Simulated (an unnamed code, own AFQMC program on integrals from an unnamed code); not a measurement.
# N2 (quintet): quantum Monte Carlo beside coupled cluster, cc-pVDZ

How near does AFQMC come to the top of the ladder for N2 (quintet)?

Method: cc-pVDZ, frozen cores; program: unnamed code, Gaussian basis, and an in-house AFQMC program on its integrals; all values are calculated.

The runs, in order: PBE (unrestricted); CCSD(T) on UHF; r2SCAN (unrestricted); PBE0 (unrestricted); B3LYP (unrestricted); CCSDT(Q) on UHF; wB97M-V (unrestricted); B2PLYP (unrestricted); CCSDTQ on UHF; CCSD(T) on UHF; CCSD(T) on UHF; PBE (unrestricted); r2SCAN (unrestricted); PBE0 (unrestricted); B3LYP (unrestricted); wB97M-V (unrestricted); B2PLYP (unrestricted); Phaseless AFQMC, CISD trial on UHF; Phaseless AFQMC, CISD trial on UHF; Phaseless AFQMC, single-determinant trial on UHF.

2 further runs of the same task are left out: 2 that didn't finish.

### Step 1. What is computed

The geometry is a PBE0/def2-TZVP stationary point (not a proven minimum) of the parent state, kept for this charge and spin.

2 atoms, charge 0, spin multiplicity 5.

Atoms are counted from 1 here; the program's logs count them from 0.

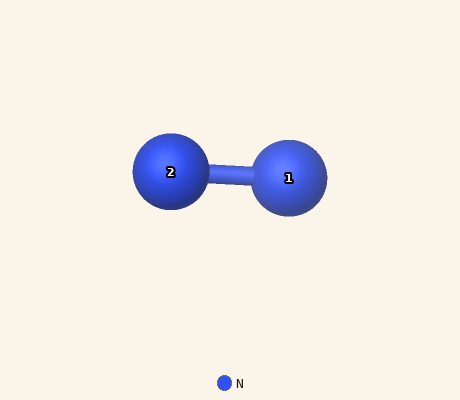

The structure; nitrogen blue; atoms are numbered from 1 in the order of the file.

### Step 2. PBE (unrestricted)

in.yaml reads:

```yaml
crystal:
  periodic: [false, false, false]
  atoms:
    - {symbol: N, position_ang: [0.000000, 0.000000, 0.000000]}
    - {symbol: N, position_ang: [0.000000, 0.000000, 1.266308]}
basis:
  gaussian: {orbitals: cc-pVDZ}
magnetization: {spin_polarized: true, initial_magnetization: 4}
hamiltonian: {xc: {name: PBE}}
output: {orbitals: {seedname: orbitals}}
```

Command:

```bash
dft run in.yaml --threads 1 --pin off --events-out ev --progress --plain --max-ram 5632MiB --backend cpu
```

What it wrote:

```text
Functional definition: PBE
  name "PBE"
  cite "Perdew, Burke & Ernzerhof, Phys. Rev. Lett. 77, 3865 (1996) doi:10.1103/PhysRevLett.77.3865"
  parent pbe
  parameter kappa = 0.804
  parameter beta = 0.06672455060314922
  exchange = pbe_x(kappa = kappa, mu = beta*pi^2/3)
  correlation = pbe_c(beta = beta)
274 factors; integrals over basis functions are off by at most 1.5e-3 eV
mean field evaluation 1: about -2965.2375 eV, gradient 1.3e1 eV
mean field evaluation 2: about -2965.2927 eV, gradient 1.3e1 eV
mean field evaluation 4: about -2966.0124 eV, gradient 2.8e0 eV
mean field evaluation 8: about -2966.0461 eV, gradient 1.4e-2 eV
mean field evaluation 16: about -2966.0461 eV, gradient 3.1e-6 eV
mean field evaluation 32: about -2966.0151 eV, gradient 4.4e-7 eV
mean field -2966.04610748 eV, -109.0001839915 hartree, gradient 5.6e-7 eV, S^2 6.008850; 5 other end points of the search recorded, 0 dependent functions left out
reference -2966.04611544 eV, -109.0001842840 hartree; 9, 5 occupied and 19, 23 virtual orbitals, 274 factors
Total energy: -2966.04611544 eV, -109.0001842840 hartree
```

It took 0.91 s on 1 thread of AMD EPYC 7R13 (Zen 3), shared host.

From the report: ⟨S²⟩ of the determinant 6.009 (pure quintet: 6.00).

### Step 3. CCSD(T) on UHF

Changes to in.yaml since step 2:

```diff
@@ -8,3 +8,2 @@
 magnetization: {spin_polarized: true, initial_magnetization: 4}
-hamiltonian: {xc: {name: PBE}}
-output: {orbitals: {seedname: orbitals}}
+correlation: {method: ccsd_t, electrons: outside_noble_gas, hamiltonian_folder: ham}
```

Command:

```bash
dft run in.yaml --threads 1 --pin off --events-out ev --progress --plain --max-ram 16896MiB --backend cuda --devices 0, --max-vram 18GiB
```

What it wrote (excerpt; [...] marks lines left out):

```text
Functional definition: HF
  name "HF"
  cite "Fock, Z. Phys. 61, 126 (1930) doi:10.1007/BF01340294"
  parent pbe
[...]
274 factors; integrals over basis functions are off by at most 1.5e-3 eV
[...]
mean field -2956.98921062 eV, -108.6673491710 hartree, gradient 1.6e-6 eV, S^2 6.027836; 6 other end points of the search recorded, 0 dependent functions left out
determinant -2956.98921062 eV, -108.6673491710 hartree, with singles and doubles -2962.55438379 eV, -108.8718655128 hartree
determinant -2955.37877224 eV, -108.6081666521 hartree, with singles and doubles -2961.86628137 eV, -108.8465782153 hartree
2 core orbitals not correlated: weight in the atoms' cores, before any rotation towards them, 1.000 or more for the frozen orbitals, at most 0.000 for the correlated occupied ones
reference -2956.98921062 eV, -108.6673491710 hartree; 7, 3 occupied and 19, 23 virtual orbitals, 274 factors
second order -4.71049237 eV of doubles, -0.00000000 eV of singles
cycle   1  -5.56525273 eV  change   -8.0e-5 eV  update   2.2e-4
[...]
cycle   6  -5.56532635 eV  change   -3.2e-6 eV  update   4.6e-7
perturbative correction -0.08135654 eV, -0.0029897978 hartree
Total energy: -2962.63589351 eV, -108.8748609399 hartree
```

It took 1.8 s on 1 × NVIDIA H100 80GB HBM3 with 1 thread of AMD EPYC 7R13 (Zen 3), shared host.

From the report: ⟨S²⟩ of the determinant 6.028 (pure quintet: 6.00); correlation -5.6467 eV; T1 0.009; largest double amplitude 0.04.

This run also writes the integrals to the folder ham.

### Step 4. r2SCAN (unrestricted)

Changes to in.yaml since step 3:

```diff
@@ -8,2 +8,2 @@
 magnetization: {spin_polarized: true, initial_magnetization: 4}
-correlation: {method: ccsd_t, electrons: outside_noble_gas, hamiltonian_folder: ham}
+hamiltonian: {xc: {name: r2SCAN}}
```

Command:

```bash
dft run in.yaml --threads 1 --pin off --events-out ev --progress --plain --max-ram 5632MiB --backend cpu
```

What it wrote (excerpt; [...] marks lines left out):

```text
Functional definition: r2SCAN
  name "r2SCAN"
  cite "Furness, Kaplan, Ning, Perdew & Sun, J. Phys. Chem. Lett. 11, 8208 (2020) doi:10.1021/acs.jpclett.0c02405"
  cite "Furness, Kaplan, Ning, Perdew & Sun, J. Phys. Chem. Lett. 11, 9248 (2020) doi:10.1021/acs.jpclett.0c03077"
  parent r2scan
[...]
274 factors; integrals over basis functions are off by at most 1.5e-3 eV
[...]
mean field -2968.30066593 eV, -109.0830374865 hartree, gradient 4.4e-7 eV, S^2 6.017200; 4 other end points of the search recorded, 0 dependent functions left out
reference -2968.30066849 eV, -109.0830375805 hartree; 9, 5 occupied and 19, 23 virtual orbitals, 274 factors
Total energy: -2968.30066849 eV, -109.0830375805 hartree
```

Wall time 1.5 s (1 thread of AMD EPYC 7R13 (Zen 3), shared host).

From the report: ⟨S²⟩ of the determinant 6.017 (pure quintet: 6.00).

### Step 5. PBE0 (unrestricted)

Changes to in.yaml since step 4:

```diff
@@ -8,2 +8,3 @@
 magnetization: {spin_polarized: true, initial_magnetization: 4}
-hamiltonian: {xc: {name: r2SCAN}}
+hamiltonian: {xc: {name: PBE0}}
+output: {orbitals: {seedname: orbitals}}
```

Same command.

What it wrote:

```text
Functional definition: PBE0
  name "PBE0"
  cite "Adamo & Barone, J. Chem. Phys. 110, 6158 (1999) doi:10.1063/1.478522"
  cite "Perdew, Burke & Ernzerhof, Phys. Rev. Lett. 77, 3865 (1996) doi:10.1103/PhysRevLett.77.3865"
  parent pbe
  parameter a = 0.25
  parameter kappa = 0.804
  parameter beta = 0.06672455060314922
  exchange = (1 - a)*pbe_x(kappa = kappa, mu = beta*pi^2/3) + a*exact_x
  correlation = pbe_c(beta = beta)
274 factors; integrals over basis functions are off by at most 1.5e-3 eV
mean field evaluation 1: about -2965.8634 eV, gradient 7.4e0 eV
mean field evaluation 2: about -2966.0777 eV, gradient 3.3e0 eV
mean field evaluation 4: about -2966.1298 eV, gradient 1.0e-1 eV
mean field evaluation 8: about -2966.1297 eV, gradient 1.6e-3 eV
mean field evaluation 16: about -2966.1656 eV, gradient 8.1e-1 eV
mean field -2966.57437349 eV, -109.0195974094 hartree, gradient 1.0e-5 eV, S^2 6.011844; 2 other end points of the search recorded, 0 dependent functions left out
reference -2966.57437947 eV, -109.0195976291 hartree; 9, 5 occupied and 19, 23 virtual orbitals, 274 factors
Total energy: -2966.57437947 eV, -109.0195976291 hartree
```

It took 0.61 s on 1 thread of AMD EPYC 7R13 (Zen 3), shared host.

From the report: ⟨S²⟩ of the determinant 6.012 (pure quintet: 6.00).

### Step 6. B3LYP (unrestricted)

Changes to in.yaml since step 5:

```diff
@@ -8,3 +8,2 @@
 magnetization: {spin_polarized: true, initial_magnetization: 4}
-hamiltonian: {xc: {name: PBE0}}
-output: {orbitals: {seedname: orbitals}}
+hamiltonian: {xc: {name: B3LYP}}
```

Same command.

What it wrote (excerpt; [...] marks lines left out):

```text
Functional definition: B3LYP
  name "B3LYP"
  cite "Stephens, Devlin, Chabalowski & Frisch, J. Phys. Chem. 98, 11623 (1994) doi:10.1021/j100096a001"
  cite "Becke, Phys. Rev. A 38, 3098 (1988) doi:10.1103/PhysRevA.38.3098"
  cite "Lee, Yang & Parr, Phys. Rev. B 37, 785 (1988) doi:10.1103/PhysRevB.37.785"
  cite "Vosko, Wilk & Nusair, Can. J. Phys. 58, 1200 (1980) doi:10.1139/p80-159"
[...]
274 factors; integrals over basis functions are off by at most 1.5e-3 eV
[...]
mean field -2969.66365455 eV, -109.1331263944 hartree, gradient 3.8e-6 eV, S^2 6.009501; 1 other end points of the search recorded, 0 dependent functions left out
reference -2969.66373544 eV, -109.1331293669 hartree; 9, 5 occupied and 19, 23 virtual orbitals, 274 factors
Total energy: -2969.66373544 eV, -109.1331293669 hartree
```

Run time: 0.37 s. Hardware: 1 thread of AMD EPYC 7R13 (Zen 3), shared host.

From the report: ⟨S²⟩ of the determinant 6.010 (pure quintet: 6.00).

### Step 7. CCSDT(Q) on UHF

Changes to in.yaml since step 6:

```diff
@@ -8,2 +8,2 @@
 magnetization: {spin_polarized: true, initial_magnetization: 4}
-hamiltonian: {xc: {name: B3LYP}}
+correlation: {method: ccsdt_q, electrons: outside_noble_gas}
```

Command:

```bash
dft run in.yaml --threads 1 --pin off --events-out ev --progress --plain --max-ram 16896MiB --backend cuda --devices 0, --max-vram 18GiB
```

What it wrote (excerpt; [...] marks lines left out):

```text
Functional definition: HF
  name "HF"
  cite "Fock, Z. Phys. 61, 126 (1930) doi:10.1007/BF01340294"
  parent pbe
[...]
481 factors; integrals over basis functions are off by at most 9.2e-8 eV
[...]
mean field -2956.98927013 eV, -108.6673513579 hartree, gradient 1.7e-6 eV, S^2 6.027836; 6 other end points of the search recorded, 0 dependent functions left out
determinant -2956.98927013 eV, -108.6673513579 hartree, with singles and doubles -2962.55443413 eV, -108.8718673627 hartree
determinant -2955.37883280 eV, -108.6081688778 hartree, with singles and doubles -2961.86633173 eV, -108.8465800660 hartree
2 core orbitals not correlated: weight in the atoms' cores, before any rotation towards them, 1.000 or more for the frozen orbitals, at most 0.000 for the correlated occupied ones
reference -2956.98927013 eV, -108.6673513579 hartree; 7, 3 occupied and 19, 23 virtual orbitals, 481 factors
second order -4.71048914 eV of doubles, -0.00000000 eV of singles
cycle   1  -5.34231544 eV  change   -6.3e-1 eV  update   4.7e-2
[...]
cycle  14  -5.66037655 eV  change    6.9e-7 eV  update   7.8e-7
perturbative correction -0.00537903 eV, -0.0001976758 hartree
Total energy: -2962.65502571 eV, -108.8755640350 hartree
```

Wall time 3 s (1 × NVIDIA H100 80GB HBM3 with 1 thread of AMD EPYC 7R13 (Zen 3), shared host).

From the report: ⟨S²⟩ of the determinant 6.028 (pure quintet: 6.00); correlation -5.6658 eV; T1 0.009; largest double amplitude 0.04.

### Step 8. wB97M-V (unrestricted)

Changes to in.yaml since step 7:

```diff
@@ -8,2 +8,3 @@
 magnetization: {spin_polarized: true, initial_magnetization: 4}
-correlation: {method: ccsdt_q, electrons: outside_noble_gas}
+hamiltonian: {xc: {name: wB97M-V}}
+output: {orbitals: {seedname: orbitals}}
```

Command:

```bash
dft run in.yaml --threads 1 --pin off --events-out ev --progress --plain --max-ram 5632MiB --backend cpu
```

What it wrote (excerpt; [...] marks lines left out):

```text
Functional definition: wB97M-V
  name "wB97M-V"
  cite "Mardirossian & Head-Gordon, J. Chem. Phys. 144, 214110 (2016) doi:10.1063/1.4952647"
  cite "Becke, J. Chem. Phys. 107, 8554 (1997) doi:10.1063/1.475007"
  cite "Vydrov & Van Voorhis, J. Chem. Phys. 133, 244103 (2010) doi:10.1063/1.3521275"
  # Of w^i u^j: cxij and so on, Table III.
[...]
  gx(w, u) = 1 - cx + cx01*u + cx10*w
  gss(w, u) = css00 + css04*u^4 + css10*w + css20*w^2 + css43*w^4*u^3
  gos(w, u) = cos00 + cos10*w + (cos20 + cos21*u)*w^2 + (cos60 + cos61*u)*w^6
[...]
      + integral(e_c_pw_mod_opposite_spin*gos(b97_w_opposite, b97_u_opposite)) + vv10(b, c)
274 factors; integrals over basis functions are off by at most 1.5e-3 eV
60 factors; integrals over basis functions are off by at most 1.8e-5 eV
[...]
mean field -2968.86315964 eV, -109.1037087492 hartree, gradient 4.6e-6 eV, S^2 6.007580; 2 other end points of the search recorded, 0 dependent functions left out
reference -2968.86317122 eV, -109.1037091747 hartree; 9, 5 occupied and 19, 23 virtual orbitals, 274 factors
Total energy: -2968.86317122 eV, -109.1037091747 hartree
```

It took 2 s on 1 thread of AMD EPYC 7R13 (Zen 3), shared host.

From the report: ⟨S²⟩ of the determinant 6.008 (pure quintet: 6.00).

### Step 9. B2PLYP (unrestricted)

Changes to in.yaml since step 8:

```diff
@@ -8,3 +8,3 @@
 magnetization: {spin_polarized: true, initial_magnetization: 4}
-hamiltonian: {xc: {name: wB97M-V}}
-output: {orbitals: {seedname: orbitals}}
+hamiltonian: {xc: {name: B2PLYP}}
+correlation: {electrons: outside_noble_gas}
```

Launched as before.

What it wrote (excerpt; [...] marks lines left out):

```text
Functional definition: B2PLYP
  name "B2PLYP"
  cite "Grimme, J. Chem. Phys. 124, 034108 (2006) doi:10.1063/1.2148954"
  cite "Becke, Phys. Rev. A 38, 3098 (1988) doi:10.1103/PhysRevA.38.3098"
  cite "Lee, Yang & Parr, Phys. Rev. B 37, 785 (1988) doi:10.1103/PhysRevB.37.785"
[...]
274 factors; integrals over basis functions are off by at most 1.5e-3 eV
[...]
mean field -2965.59734295 eV, -108.9836921993 hartree, gradient 1.4e-6 eV, S^2 6.015281; 3 other end points of the search recorded, 0 dependent functions left out
2 core orbitals not correlated: weight in the atoms' cores, before any rotation towards them, 1.000 or more for the frozen orbitals, at most 0.000 for the correlated occupied ones
reference -2965.59739531 eV, -108.9836941236 hartree; 7, 3 occupied and 19, 23 virtual orbitals, 274 factors
second order -5.65804712 eV of doubles, -0.00000000 eV of singles
Total energy: -2967.12506803 eV, -109.0398350606 hartree
```

It took 0.58 s on 1 thread of AMD EPYC 7R13 (Zen 3), shared host.

From the report: ⟨S²⟩ of the determinant 6.015 (pure quintet: 6.00).

### Step 10. CCSDTQ on UHF

Changes to in.yaml since step 9:

```diff
@@ -8,3 +8,2 @@
 magnetization: {spin_polarized: true, initial_magnetization: 4}
-hamiltonian: {xc: {name: B2PLYP}}
-correlation: {electrons: outside_noble_gas}
+correlation: {method: ccsdtq, electrons: outside_noble_gas}
```

Command:

```bash
dft run in.yaml --threads 1 --pin off --events-out ev --progress --plain --max-ram 16896MiB --backend cuda --devices 0, --max-vram 18GiB
```

What it wrote (excerpt; [...] marks lines left out):

```text
Functional definition: HF
  name "HF"
  cite "Fock, Z. Phys. 61, 126 (1930) doi:10.1007/BF01340294"
  parent pbe
[...]
481 factors; integrals over basis functions are off by at most 9.2e-8 eV
[...]
mean field -2956.98927013 eV, -108.6673513579 hartree, gradient 1.7e-6 eV, S^2 6.027836; 6 other end points of the search recorded, 0 dependent functions left out
determinant -2956.98927013 eV, -108.6673513579 hartree, with singles and doubles -2962.55443413 eV, -108.8718673627 hartree
determinant -2955.37883280 eV, -108.6081688778 hartree, with singles and doubles -2961.86633173 eV, -108.8465800660 hartree
2 core orbitals not correlated: weight in the atoms' cores, before any rotation towards them, 1.000 or more for the frozen orbitals, at most 0.000 for the correlated occupied ones
reference -2956.98927013 eV, -108.6673513579 hartree; 7, 3 occupied and 19, 23 virtual orbitals, 481 factors
second order -4.71048914 eV of doubles, -0.00000000 eV of singles
cycle   1  -5.34231544 eV  change   -6.3e-1 eV  update   4.7e-2
[...]
cycle  15  -5.66644006 eV  change    1.7e-7 eV  update   5.9e-7
Total energy: -2962.65571019 eV, -108.8755891892 hartree
```

Run time: 17 s. Hardware: 1 × NVIDIA H100 80GB HBM3 with 1 thread of AMD EPYC 7R13 (Zen 3), shared host.

From the report: ⟨S²⟩ of the determinant 6.028 (pure quintet: 6.00); correlation -5.6664 eV; T1 0.009; largest double amplitude 0.04.

### Step 11. CCSD(T) on UHF

in.yaml reads:

```yaml
crystal:
  periodic: [false, false, false]
  atoms:
    - {symbol: N, position_ang: [0.000000, 0.000000, 0.000000]}
    - {symbol: N, position_ang: [0.000000, 0.000000, 1.266308]}
basis:
  gaussian: {orbitals: def2-TZVPP}
magnetization: {spin_polarized: true, initial_magnetization: 4}
correlation: {method: ccsd_t, electrons: outside_noble_gas}
```

Launched as before.

What it wrote (excerpt; [...] marks lines left out):

```text
Functional definition: HF
  name "HF"
  cite "Fock, Z. Phys. 61, 126 (1930) doi:10.1007/BF01340294"
  parent pbe
[...]
395 factors; integrals over basis functions are off by at most 6.4e-4 eV
[...]
mean field -2957.89450439 eV, -108.7006181035 hartree, gradient 9.3e-7 eV, S^2 6.032965; 6 other end points of the search recorded, 0 dependent functions left out
determinant -2957.89450439 eV, -108.7006181035 hartree, with singles and doubles -2965.04240484 eV, -108.9632985999 hartree
determinant -2956.20280944 eV, -108.6384494605 hartree, with singles and doubles -2964.28577904 eV, -108.9354931147 hartree
2 core orbitals not correlated: weight in the atoms' cores, before any rotation towards them, 1.000 or more for the frozen orbitals, at most 0.000 for the correlated occupied ones
reference -2957.89450439 eV, -108.7006181035 hartree; 7, 3 occupied and 53, 57 virtual orbitals, 395 factors
second order -6.26691754 eV of doubles, -0.00000000 eV of singles
cycle   1  -7.10171360 eV  change   -7.5e-1 eV  update   1.7e-2
[...]
cycle   8  -7.12628966 eV  change    4.5e-6 eV  update   7.0e-6
perturbative correction -0.18819916 eV, -0.0069161915 hartree
Total energy: -2965.20899321 eV, -108.9694206096 hartree
```

It took 1.9 s on 1 × NVIDIA H100 80GB HBM3 with 1 thread of AMD EPYC 7R13 (Zen 3), shared host.

From the report: ⟨S²⟩ of the determinant 6.033 (pure quintet: 6.00); correlation -7.3145 eV; T1 0.011; largest double amplitude 0.03.

### Step 12. CCSD(T) on UHF

Changes to in.yaml since step 11:

```diff
@@ -6,3 +6,3 @@
 basis:
-  gaussian: {orbitals: def2-TZVPP}
+  gaussian: {orbitals: "def2-QZVPP.json"}
 magnetization: {spin_polarized: true, initial_magnetization: 4}
```

Same command.

What it wrote (excerpt; [...] marks lines left out):

```text
Functional definition: HF
  name "HF"
  cite "Fock, Z. Phys. 61, 126 (1930) doi:10.1007/BF01340294"
  parent pbe
[...]
719 factors; integrals over basis functions are off by at most 1.3e-3 eV
[...]
mean field -2958.01013787 eV, -108.7048675556 hartree, gradient 2.0e-6 eV, S^2 6.033479; 6 other end points of the search recorded, 0 dependent functions left out
determinant -2958.01013787 eV, -108.7048675556 hartree, with singles and doubles -2965.75011078 eV, -108.9893063135 hartree
determinant -2956.33144926 eV, -108.6431768869 hartree, with singles and doubles -2965.01678476 eV, -108.9623570792 hartree
2 core orbitals not correlated: weight in the atoms' cores, before any rotation towards them, 1.000 or more for the frozen orbitals, at most 0.000 for the correlated occupied ones
reference -2958.01013787 eV, -108.7048675556 hartree; 7, 3 occupied and 105, 109 virtual orbitals, 719 factors
second order -6.85389929 eV of doubles, -0.00000000 eV of singles
cycle   1  -7.60084467 eV  change    -1.1e0 eV  update   2.0e-2
[...]
cycle   9  -7.63186924 eV  change    3.6e-7 eV  update   4.3e-6
perturbative correction -0.22342789 eV, -0.0082108234 hartree
Total energy: -2965.86543500 eV, -108.9935444004 hartree
```

Run time: 2.1 s. Hardware: 1 × NVIDIA H100 80GB HBM3 with 1 thread of AMD EPYC 7R13 (Zen 3), shared host.

From the report: ⟨S²⟩ of the determinant 6.033 (pure quintet: 6.00); correlation -7.8553 eV; T1 0.011; largest double amplitude 0.04.

### Step 13. PBE (unrestricted)

in.yaml reads:

```yaml
crystal:
  periodic: [false, false, false]
  atoms:
    - {symbol: N, position_ang: [0.000000, 0.000000, 0.000000]}
    - {symbol: N, position_ang: [0.000000, 0.000000, 1.266308]}
basis:
  gaussian: {orbitals: def2-TZVP}
magnetization: {spin_polarized: true, initial_magnetization: 4}
hamiltonian: {xc: {name: PBE}}
output: {orbitals: {seedname: orbitals}}
```

Command:

```bash
dft run in.yaml --threads 1 --pin off --events-out ev --progress --plain --max-ram 5632MiB --backend cpu
```

What it wrote:

```text
Functional definition: PBE
  name "PBE"
  cite "Perdew, Burke & Ernzerhof, Phys. Rev. Lett. 77, 3865 (1996) doi:10.1103/PhysRevLett.77.3865"
  parent pbe
  parameter kappa = 0.804
  parameter beta = 0.06672455060314922
  exchange = pbe_x(kappa = kappa, mu = beta*pi^2/3)
  correlation = pbe_c(beta = beta)
310 factors; their error is unknown
mean field evaluation 1: about -2965.8014 eV, gradient 1.8e1 eV
mean field evaluation 2: about -2966.2218 eV, gradient 1.4e1 eV
mean field evaluation 4: about -2967.0339 eV, gradient 3.9e-1 eV
mean field evaluation 8: about -2967.0227 eV, gradient 1.7e-3 eV
mean field evaluation 16: about -2967.0227 eV, gradient 9.9e-6 eV
mean field evaluation 32: about -2966.9073 eV, gradient 9.7e-5 eV
mean field -2967.02266060 eV, -109.0360716569 hartree, gradient 7.6e-7 eV, S^2 6.010517; 4 other end points of the search recorded, 0 dependent functions left out
reference -2967.02268251 eV, -109.0360724622 hartree; 9, 5 occupied and 53, 57 virtual orbitals, 310 factors
Total energy: -2967.02268251 eV, -109.0360724622 hartree
```

Wall time 1.5 s (1 thread of AMD EPYC 7R13 (Zen 3), shared host).

From the report: ⟨S²⟩ of the determinant 6.011 (pure quintet: 6.00).

(Continued in part 2 of 2.)
